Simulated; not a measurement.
# Magnetic orders of KCoF₃

KCoF₃ (space group Pm3̄m, No. 221), a = 4.071 Å. Several collinear patterns were run to self-consistency, and a Heisenberg model was made from the exchange couplings of one of them. Level: PBE+U, with U = 3.5 eV on Co d.

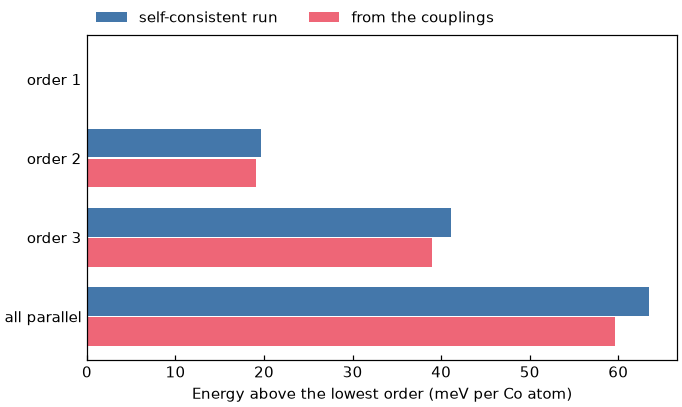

The table tells how many Co neighbours at a given distance are antiparallel, for the strongest couplings that tell these orders apart (J in meV). Turning one neighbour from parallel to antiparallel adds 2J to the energy per atom.

| order | of 6 at 4.07 Å (J = −4.97) | of 12 at 5.76 Å (J = −0.05) | self-consistent (meV) | from couplings (meV) |
| --- | --- | --- | --- | --- |
| order 1 | 6 | 0 | 0.00 | 0.00 |
| order 2 | 4 | 8 | 19.6 | 19.1 |
| order 3 | 2 | 8 | 41.1 | 39.0 |
| all parallel | 0 | 0 | 63.5 | 59.6 |

Of the four collinear orders, order 1 is lowest, 19.6 meV under order 2. By the couplings that comes mainly from the neighbours at 4.07 Å, of which 6 point the other way in order 1 and 4 in order 2. The parallel order costs the most, 63.5 meV. Other patterns weren't tried. The couplings were taken from small rotations of the moments in the lowest state alone, yet they place the other orders to within 3.91 meV. The measured Néel temperature is about 117 K (PMC9892507).

Unless a measurement is named, the values are calculated.

Run times and hardware (PBE+U, spin-polarised, KCoF3, cutoff 420 eV), all on 4 threads of AMD EPYC 9R14 (Zen 4), shared host:

| run | atoms | k-mesh | wall time |
| --- | --- | --- | --- |
| SCF | 5 | 6×6×6 | 17 s |
| SCF | 10 | 6×6×3 | 5.5 s |
| SCF | 10 | 3×6×6 | 5.3 s |
| SCF | 10 | 6×3×6 | 9.7 s |
| SCF, exchange couplings and bands, from a saved state | 10 | 3×6×6 | 9 min |

Each time is that of one step. Some steps read the files of earlier runs, which need not all be listed here.
